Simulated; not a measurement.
# Collinear magnetic orders of hypothetical ScV2Pb2

Does hypothetical ScV2Pb2 prefer parallel or opposed moments?

Method: LDA; plane-wave spin-polarised DFT, collinear, default PAW files, relaxation of atoms and cell.

## Step 1: Starting point

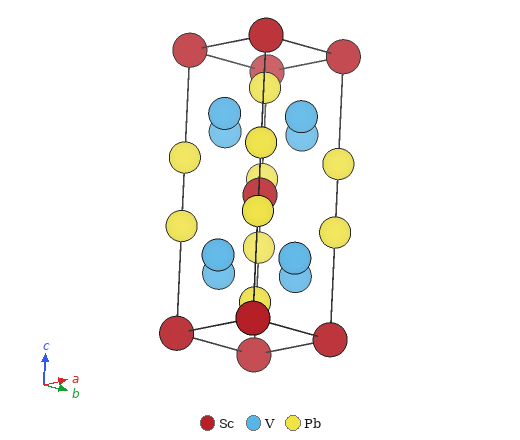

The starting structure, seen from a free direction (scandium red, vanadium blue, lead yellow). This picture shows the conventional cell, with its axes. Some periodic images of atoms are drawn too.

## Step 2: A first, coarse relaxation

Cell and atoms are relaxed together, until forces and stress fall under their thresholds.

File input.yaml:

```yaml
crystal:
  lattice:
    - [-2.07811, 2.07811, 5.579688]
    - [2.07811, -2.07811, 5.579688]
    - [2.07811, 2.07811, -5.579688]
  atoms:
    - { symbol: Sc, position: [0.0, 0.0, 0.0] }
    - { symbol: V, position: [0.75, 0.25, 0.5], spin: 1.5 }
    - { symbol: V, position: [0.25, 0.75, 0.5], spin: 1.5 }
    - { symbol: Pb, position: [0.62101412, 0.62101412, 0.0] }
    - { symbol: Pb, position: [0.37898588, 0.37898588, 0.0] }
magnetization:
  spin_polarized: true
kpoints:
  mp_grid: { grid: [8, 8, 8] }
hamiltonian:
  xc: lda
scf:
  occupations: { method: fermi_dirac, width: 0.15 }
  lower_state_search: "off"
relax:
  adjacent_minimum: "off"
  f_tol: 0.05
  max_steps: 40
  cell: { stress_tol: 0.5 }
```

Run with:

```console
> dft run input.yaml --threads 2 --pin off --max-ram 5120MiB --backend cpu --events-out ev --progress --plain --runs-dir out
```

Numbers of over 12 decimals in the logs are rounded to 6 here.

The program printed:

```text
basis.fft_grid_basis auto: the FFT boxes are laid along the combinations [[1, 0, 1], [0, 1, 1], [0, 0, 1]] of the cell's own vectors, 4.156, 4.156 and 6.306 Å long. The dense box has 30×30×45 points. Along the cell's own vectors, as sized, it would have 45×45×45, 2.25 times as many. Of the 16 symmetry operations that the crystal satisfies within crystal.symmetry.tolerance (time reversal apart; of a slab, those that k [...]
band count auto-derived: 42 (N_el = 65.0; filled up to band 33; 41 by the electrons, moments and atoms)
Engine: dft, aarch64-unknown-linux-gnu
Pseudopotentials: kind: paw
Pseudopotential: Sc, paw, valence charge 11, recommended cutoff 420 eV (normal), Sc.paw
Pseudopotential: V, paw, valence charge 13, recommended cutoff 420 eV (normal), V.paw
Pseudopotential: Pb, paw, valence charge 14, recommended cutoff 420 eV (normal), Pb.paw
Functional definition: SPW92
  exchange = slater_x
  correlation = pw_c
Crystal: 5 atoms, lattice volume = 96.384 Å³
Basis set: ecut = 420 eV, 1871 PW (Γ), FFT grids on a1+a3, a2+a3, a3
Bands: 42, of which v1, the nominal top of the filled ones, is band 33 counted from 1 (32 counted from 0)
Symmetry: 16 space group operations
Space group: I4/mmm (ITA 139), of the structure as read, at distance tolerance 4.6e-5 Å
Magnetic group: BNS 139.531 (UNI 1191), of the structure as read, at distance tolerance 4.6e-5 Å
k-points: 59 of 512
Non-local potential: Sc, projectors of the file, l = 0: 3, l = 1: 2, l = 2: 3, l = 3: 1
Non-local potential: V, projectors of the file, l = 0: 3, l = 1: 2, l = 2: 3, l = 3: 1
Non-local potential: Pb, projectors of the file, l = 0: 2, l = 1: 2, l = 2: 2, l = 3: 2
PAW form: soft (Blöchl's): semilocal exchange-correlation on the pseudo side does not see the compensation charge
PAW frozen core: Sc, regenerated for the run's functional, and the local potential with it (the file was generated under x = pbe(κ = 0.804, μ = 0.219515), c = pbe(β = 0.066725))
PAW frozen core: V, regenerated for the run's functional, and the local potential with it (the file was generated under x = pbe(κ = 0.804, μ = 0.219515), c = pbe(β = 0.066725))
PAW frozen core: Pb, regenerated for the run's functional, and the local potential with it (the file was generated under x = pbe(κ = 0.804, μ = 0.219515), c = pbe(β = 0.066725))
PAW one-centre angular grid: Sc, 590 points (default); XC on 64 Gauss nodes
PAW one-centre angular grid: V, 590 points (default); XC on 64 Gauss nodes
PAW one-centre angular grid: Pb, 590 points (default); XC on 64 Gauss nodes
Initial density: superposition of atomic densities (chi_scale 0.1, normalization cell, long waves kept (reshape's long-wave potential 0.00 eV rms))
Starting moments: Σ|m| = 3 μB on 2 of 5 sites
Initial wavefunctions: pseudopotential atomic-orbital guess
Functional: x = slater, c = lda
SCF iter   1: F=—  HF=-31015.549853 eV  |F-HF|=—  |Δ(HF+E_count)|=         —  Δρ=6.51e-2 (↑4.81e-2 ↓6.51e-2)  dr2=2.90e1  dr2_m=1.45e-1  M=2.528 μB ∫|m|=2.805 μB  β_m=0.30  ethr=3.10e-3  ⟨swp⟩=6.4  Hψ=20115  notcnv=0
preconditioner: auto → Kerker (q_TF=auto, 2.555 Å⁻¹)  [metal: Δε(μ)=0.002 eV  Ē_g=9.793 eV  σ=0.150 eV  W_gap=0.00  n_scr=32 (ndim 8)  ℏωp=24.2 eV  f_vac=0.000  D(μ)=6.11/eV (n_scr^D=62)]
spin=Collinear: Kerker preconditioning applied to the charge; magnetization (m = ρ↑ − ρ↓) channel mixes plain (no charge-response kernel on spin).
SCF iter   2: F=—  HF=-31013.263659 eV  |F-HF|=—  |Δ(HF+E_count)|=    2.29e0  Δρ=5.32e-2 (↑5.32e-2 ↓3.07e-2)  dr2=4.92e0  dr2_m=8.94e-1  M=1.426 μB ∫|m|=1.762 μB  β_m=0.30  ethr=3.10e-3  ⟨swp⟩=3.6  Hψ=11216  notcnv=0
SCF iter   3: F=—  HF=-31012.721146 eV  |F-HF|=—  |Δ(HF+E_count)|=   5.43e-1  Δρ=2.87e-2 (↑2.21e-2 ↓2.87e-2)  dr2=3.21e0  dr2_m=3.60e-1  M=1.518 μB ∫|m|=1.805 μB  β_m=0.30  ethr=3.10e-3  ⟨swp⟩=3.3  Hψ=8631  notcnv=0  defer=1
[...]
relax step   4: F+E_penalty+E_count = -31013.54095149 eV  Δ(F+E_penalty+E_count) = -2.978e-1 eV  max|allowed force component| = 7.877e-1 eV/Å  Δτ_max = 0.0686 Å  P = +0.174 GPa  Ω = 97.369 Å³  energy of the carried Pulay correction = -1.883e-4 eV  (10 SCF iters, dr2 threshold 5.00e-7 eV, accepted)
relax step   6: F+E_penalty+E_count = -31013.65526810 eV  Δ(F+E_penalty+E_count) = -1.932e-3 eV  max|allowed force component| = 1.215e-1 eV/Å  Δτ_max = 0.0107 Å  P = -0.812 GPa  Ω = 96.769 Å³  energy of the carried Pulay correction = -7.374e-5 eV  (9 SCF iters, dr2 threshold 5.00e-7 eV, accepted)
relax step   8: F+E_penalty+E_count = -31013.70929737 eV  Δ(F+E_penalty+E_count) = -5.170e-2 eV  max|allowed force component| = 2.912e-4 eV/Å  Δτ_max = 0.0000 Å  P = +0.845 GPa  Ω = 96.208 Å³  stress off target by 2.28e0 GPa  SCF on the basis re-selected at this cell (its energy is not comparable with the rows above)  (7 SCF iters)
relax step  10: F+E_penalty+E_count = -31013.72915560 eV  Δ(F+E_penalty+E_count) = -4.795e-3 eV  max|allowed force component| = 3.337e-2 eV/Å  Δτ_max = 0.0017 Å  P = +0.142 GPa  Ω = 96.565 Å³  energy of the carried Pulay correction = +5.299e-6 eV  (8 SCF iters, dr2 threshold 5.00e-7 eV, accepted)
relax step  11: F+E_penalty+E_count = -31013.72931967 eV  Δ(F+E_penalty+E_count) = -1.641e-4 eV  max|allowed force component| = 3.329e-2 eV/Å  Δτ_max = 0.0000 Å  P = +0.145 GPa  Ω = 96.565 Å³  stress off target by 3.69e-1 GPa  SCF on the basis re-selected at this cell (its energy is not comparable with the rows above)  (4 SCF iters)
basis re-selected at this cell: Δ(F+E_penalty+E_count) = -1.641e-4 eV, ΔP = +0.003 GPa vs the last step (what re-selecting the basis moved, of the pressure what is left beyond the Pulay correction that the steps carried, after the strain that the cell walked since its last selection, with what the two solves' SCF thresholds leave and, on support functions, any second-order correction that the steps lacked; it is no m [...]
SCF converged after 4 iterations
Magnetization: -0.0000 μB (32.5000 up, 32.5000 down)
Absolute magnetization: 0.0000 μB (∫|ρ↑−ρ↓|, with the PAW one-centre terms)
Spin contamination: 0.0000 ħ² per cell (⟨S²⟩ above its minimum at these occupations)
Per-site moments (μB) at R_I (Å): [(8.562001226796732e-7, 1.249593), (-2.1425074923402907e-6, 1.092064), (-2.1425074925965466e-6, 1.092064), (4.734846280526013e-8, 1.121614), (4.734846251254127e-8, 1.121614)]
Free energy (F): -31013.729320 eV
Harris-Foulkes:  -31013.729320 eV  (|F-HF|=1.52e-9)
Internal energy: -31013.436065 eV  (E = F + TS)
E sigma→0 (E₀):  -31013.582692 eV
Entropy (-TS):   -0.293255 eV (-58.651 meV/atom)
Fermi energy:    14.216526 eV
--- Per-component energies (eV) ---
  E_band       = -462.986359
  E_kinetic    = 1528.265618
  E_local      = -4944.082621  (includes V_loc(G=0)·N_el)
  E_nonlocal   = 717.774465
  E_hartree    = 2085.964431
  E_xc         = -801.479086
  E_vxc        = -727.750033  (∫ρ·V_xc dr)
  E_paw        = -23251.136676  (= ΣΔE_a)
  E_vpaw       = -1209.120360  (= ΣTr[D̂ρ^β])
  E_aug_tail   = 0.000572  (compensation charges beyond the density's cutoff)
  E_ewald      = -6349.584563
  E_core_change = 0.841795  (= ΣΔE_core)
  E_smearing   = -0.293255  (= −TS)
  E_closure    = 0.000000  (closes the sum)
  Σ components = -31013.729320   (vs F -31013.729320, Δ=0.00e0)
--- Forces (eV/Å), atoms counted from 1 ---
  atom   1  Sc     0.00000000     0.00000000     0.00000000
  atom   2  V      0.00000000    -0.00000000     0.00000000
  atom   3  V     -0.00000000    -0.00000000     0.00000000
  atom   4  Pb     0.00000000    -0.00000000     0.03329034
  atom   5  Pb     0.00000000    -0.00000000    -0.03329034
  max |Σ_I F_I| component: 1.65e-17 eV/Å
--- Stress (GPa, compression-positive) ---
        0.033391       0.000000       0.000000
        0.000000       0.033391       0.000000
        0.000000       0.000000       0.368743
  P = ⅓ Tr σ = 0.1452 GPa (1.452 kbar)
--- Relaxed structure (9 steps of the walk, 9 accepted, 2 SCFs on fresh bases) ---
  F+E_penalty+E_count = -31013.72931967 eV   max|allowed force component| = 3.329e-2 eV/Å   (the final SCF, on the basis selected at the relaxed cell)
  cell:  # Å, volume = 96.5654 Å³
    - [-1.872015, 1.872015, 6.888789]
    - [1.872015, -1.872015, 6.888789]
    - [1.872015, 1.872015, -6.888789]
  atoms:
    - { symbol: Sc, position: [1.2435989080226757e-19, 1.2435989080226738e-19, 0] }
    - { symbol: V, position: [0.750000, 0.25, 0.5] }
    - { symbol: V, position: [0.25, 0.750000, 0.5] }
    - { symbol: Pb, position: [0.606867, 0.606867, 0] }
    - { symbol: Pb, position: [0.393133, 0.393133, 0] }
```

It took 2.6 min on 2 threads of Arm Neoverse V2, shared host; peak memory 0.63 GiB.

Step by step:

| step | energy less that of the first step (eV) | largest force component (eV/Å) | pressure (GPa) | volume (Å³) |
| --- | --- | --- | --- | --- |
| 1 | 0.0000 | 1.4473 | 10.19 | 96.38 |
| 2 | -0.5492 | 0.2404 | 1.03 | 101.66 |
| 3 | -0.9372 | 0.2183 | -0.89 | 101.16 |
| 4 | -1.2349 | 0.7877 | 0.17 | 97.37 |
| 5 | -1.3473 | 0.2086 | 1.13 | 95.45 |
| 6 | -1.3493 | 0.1215 | -0.81 | 96.77 |
| 7 | -1.3516 | 0.0010 | 0.00 | 96.21 |
| 8* | -1.4033 | 0.0003 | 0.85 | 96.21 |
| 9 | -1.4184 | 0.0060 | 0.33 | 96.50 |
| 10 | -1.4231 | 0.0334 | 0.14 | 96.57 |
| 11* | -1.4233 | 0.0333 | 0.15 | 96.57 |

Relaxation steps marked * repeat the geometry before them on a plane-wave basis chosen anew for their cell, so energy and pressure can jump there.

Forces are held to the 16 operations that the run works with; a distortion that breaks them can't arise in this run.

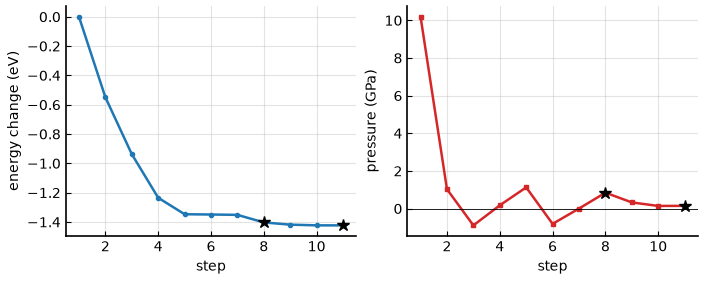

Energy and pressure along the relaxation. Stars mark steps on a basis chosen anew.

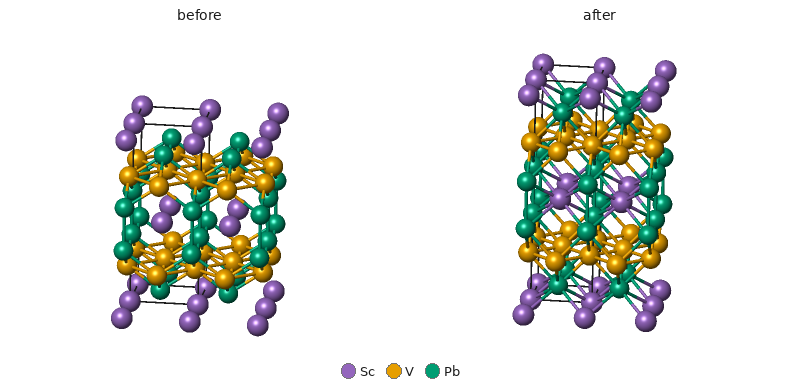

Before and after, at one scale.

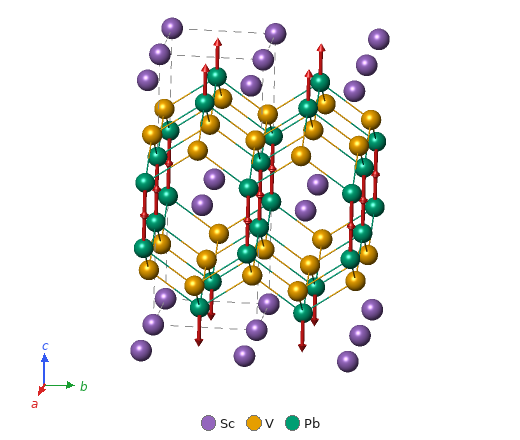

Displacements in the relaxation, exaggerated, measured against the changing cell; the longest in the cell stands for 0.19 Å. 2×2×1 conventional cells are drawn. Some periodic images of atoms are drawn too.

| cell as run | before | after | change |
| --- | --- | --- | --- |
| a (Å) | 6.306 | 7.380 | +17.0 % |
| b (Å) | 6.306 | 7.380 | +17.0 % |
| c (Å) | 6.306 | 7.380 | +17.0 % |
| α (°) | 141.52 | 150.61 | +6.4 % |
| β (°) | 141.52 | 150.61 | +6.4 % |
| γ (°) | 55.55 | 42.04 | -24.3 % |
| volume (Å³/atom) | 19.28 | 19.31 | +0.2 % |

The atoms that moved most (Å, as changes of fractional coordinates times the final cell):

| atom | dx | dy | dz | length |
| --- | --- | --- | --- | --- |
| Pb4 | 0.000 | 0.000 | -0.195 | 0.195 |
| Pb5 | 0.000 | 0.000 | 0.195 | 0.195 |

The relaxed structure:

```xyz
5
Lattice="-1.8720 1.8720 6.8888 1.8720 -1.8720 6.8888 1.8720 1.8720 -6.8888" Properties=species:S:1:pos:R:3 pbc="T T T"
Sc    0.0000    0.0000    0.0000
V     0.0000    1.8720    3.4444
V     1.8720    0.0000    3.4444
Pb    0.0000    0.0000    8.3612
Pb    0.0000    0.0000    5.4164
```

The relaxation ends with a largest force component of 0.033 eV/Å and a pressure of 0.15 GPa.

## Step 3: Relaxing the structure

This relaxation starts from the cell in which the run before ended, with a plane-wave basis chosen for that cell.

File input.yaml:

```yaml
crystal:
  lattice:
    - [-1.87201457, 1.87201457, 6.88878937]
    - [1.87201457, -1.87201457, 6.88878937]
    - [1.87201457, 1.87201457, -6.88878937]
  atoms:
    - { symbol: Sc, position: [0.0, 0.0, 0.0] }
    - { symbol: V, position: [0.75, 0.25, 0.5], spin: 1.5 }
    - { symbol: V, position: [0.25, 0.75, 0.5], spin: 1.5 }
    - { symbol: Pb, position: [0.60686727, 0.60686727, 0.0] }
    - { symbol: Pb, position: [0.39313273, 0.39313273, 0.0] }
magnetization:
  spin_polarized: true
kpoints:
  mp_grid: { grid: [14, 14, 14] }
hamiltonian:
  xc: lda
scf:
  occupations: { method: fermi_dirac, width: 0.15 }
  lower_state_search: "off"
relax:
  adjacent_minimum: "off"
  f_tol: 0.01
  max_steps: 60
  cell: {}
```

The program printed:

```text
[...]
Crystal: 5 atoms, lattice volume = 96.565 Å³
Basis set: ecut = 420 eV, 1891 PW (Γ), FFT grids on a1+a3, a2+a3, a3
Bands: 42, of which v1, the nominal top of the filled ones, is band 33 counted from 1 (32 counted from 0)
Symmetry: 16 space group operations
[...]
k-points: 244 of 2744
[...]
Starting moments: Σ|m| = 3 μB on 2 of 5 sites
[...]
SCF iter   1: F=—  HF=-31017.336479 eV  |F-HF|=—  |Δ(HF+E_count)|=         —  Δρ=7.90e-2 (↑3.69e-2 ↓7.90e-2)  dr2=3.93e1  dr2_m=6.47e-1  M=1.564 μB ∫|m|=2.081 μB  β_m=0.30  ethr=3.10e-3  ⟨swp⟩=6.5  Hψ=80893  notcnv=0
[...]
SCF iter  18: F=-31013.726569 eV  HF=-31013.726569 eV  |F-HF|=1.23e-9  |Δ(HF+E_count)|=  1.09e-10  Δρ=4.11e-7 (↑4.11e-7 ↓3.71e-7)  dr2=1.30e-9  dr2_m=3.67e-12  M=-0.000 μB ∫|m|=0.000 μB  ethr=1.00e-12  ⟨swp⟩=1.0  Hψ=61169  notcnv=0
[...]
SCF 1 converged in 18 iterations: F = -31013.726569 eV  dr2 = 1.30e-9
[...]
relax step   1: F+E_penalty+E_count = -31013.72656910 eV  Δ(F+E_penalty+E_count) = +0.000e0 eV  max|allowed force component| = 3.257e-2 eV/Å  Δτ_max = 0.0000 Å  P = +0.154 GPa  Ω = 96.565 Å³  (18 SCF iters, dr2 threshold 1.00e-7 eV, accepted)
[...]
relax step   2: F+E_penalty+E_count = -31013.72617916 eV  Δ(F+E_penalty+E_count) = +3.899e-4 eV  max|allowed force component| = 9.840e-2 eV/Å  Δτ_max = 0.0083 Å  P = -0.180 GPa  Ω = 96.965 Å³  energy of the carried Pulay correction = -7.923e-5 eV  (9 SCF iters, dr2 threshold 2.23e-7 eV, rejected (line search))
[...]
relax step   4: F+E_penalty+E_count = -31013.72696117 eV  Δ(F+E_penalty+E_count) = -1.133e-4 eV  max|allowed force component| = 8.048e-3 eV/Å  Δτ_max = 0.0007 Å  P = -0.049 GPa  Ω = 96.773 Å³  energy of the carried Pulay correction = -4.123e-5 eV  (8 SCF iters, dr2 threshold 2.46e-8 eV, accepted)
[...]
relax step   6: F+E_penalty+E_count = -31013.72711190 eV  Δ(F+E_penalty+E_count) = -4.061e-5 eV  max|allowed force component| = 4.858e-4 eV/Å  Δτ_max = 0.0001 Å  P = +0.003 GPa  Ω = 96.715 Å³  energy of the carried Pulay correction = -2.961e-5 eV  (7 SCF iters, dr2 threshold 1.62e-8 eV, accepted)
[...]
relax step   7: F+E_penalty+E_count = -31013.72713256 eV  Δ(F+E_penalty+E_count) = -2.066e-5 eV  max|allowed force component| = 4.887e-4 eV/Å  Δτ_max = 0.0000 Å  P = +0.003 GPa  Ω = 96.715 Å³  stress off target by 6.96e-3 GPa  SCF on the basis re-selected at this cell (its energy is not comparable with the rows above)  (6 SCF iters)
[...]
SCF converged after 6 iterations
Magnetization: 0.0000 μB (32.5000 up, 32.5000 down)
Absolute magnetization: 0.0000 μB (∫|ρ↑−ρ↓|, with the PAW one-centre terms)
[...]
Per-site moments (μB) at R_I (Å): [(-2.6546035464718914e-7, 1.249545), (7.128657745565938e-7, 1.088895), (7.128657745931742e-7, 1.088895), (-1.4107631745010836e-8, 1.123654), (-1.4107631909466031e-8, 1.123654)]
Free energy (F): -31013.727133 eV
[...]
Internal energy: -31013.422729 eV  (E = F + TS)
E sigma→0 (E₀):  -31013.574931 eV
Entropy (-TS):   -0.304404 eV (-60.881 meV/atom)
Fermi energy:    14.184165 eV
[...]
--- Forces (eV/Å), atoms counted from 1 ---
  atom   1  Sc     0.00000000     0.00000000     0.00000000
  atom   2  V      0.00000000     0.00000000     0.00000000
  atom   3  V      0.00000000     0.00000000     0.00000000
  atom   4  Pb     0.00000000    -0.00000000    -0.00048868
  atom   5  Pb     0.00000000     0.00000000     0.00048868
  max |Σ_I F_I| component: 2.39e-17 eV/Å
--- Stress (GPa, compression-positive) ---
        0.001387       0.000000       0.000000
        0.000000       0.001387       0.000000
        0.000000       0.000000       0.006959
  P = ⅓ Tr σ = 0.0032 GPa (0.032 kbar)
--- Relaxed structure (6 steps of the walk, 5 accepted, 1 SCFs on fresh bases) ---
[...]
cell:  # Å, volume = 96.7146 Å³
    - [-1.866582, 1.866582, 6.939656]
    - [1.866582, -1.866582, 6.939656]
    - [1.866582, 1.866582, -6.939656]
  atoms:
    - { symbol: Sc, position: [0, 0, 0] }
    - { symbol: V, position: [0.75, 0.25, 0.5] }
    - { symbol: V, position: [0.25, 0.75, 0.5] }
    - { symbol: Pb, position: [0.607056, 0.607056, 0] }
    - { symbol: Pb, position: [0.392944, 0.392944, 0] }
```

Elapsed: 6.8 min, on 2 threads; peak memory 1.4 GiB.

(Continued in part 2 of 2.)

[Logs and program files are shortened in this print: banners, set-up blocks, solver, clock and traceback lines can be left out without a mark of their own.]

[Logs are printed without paths, hosts, clocks, repeated set-up lines and the standing remarks that a program may print on its own settings, such as how far it seeks lower states.]

[Hosts, paths, dates, database ids (printed as entryN), source tags and the programs' standing remarks are cut or masked in the printed files.]

[Where a cell is said to come from a database of computed structures, the database is the Materials Project.]
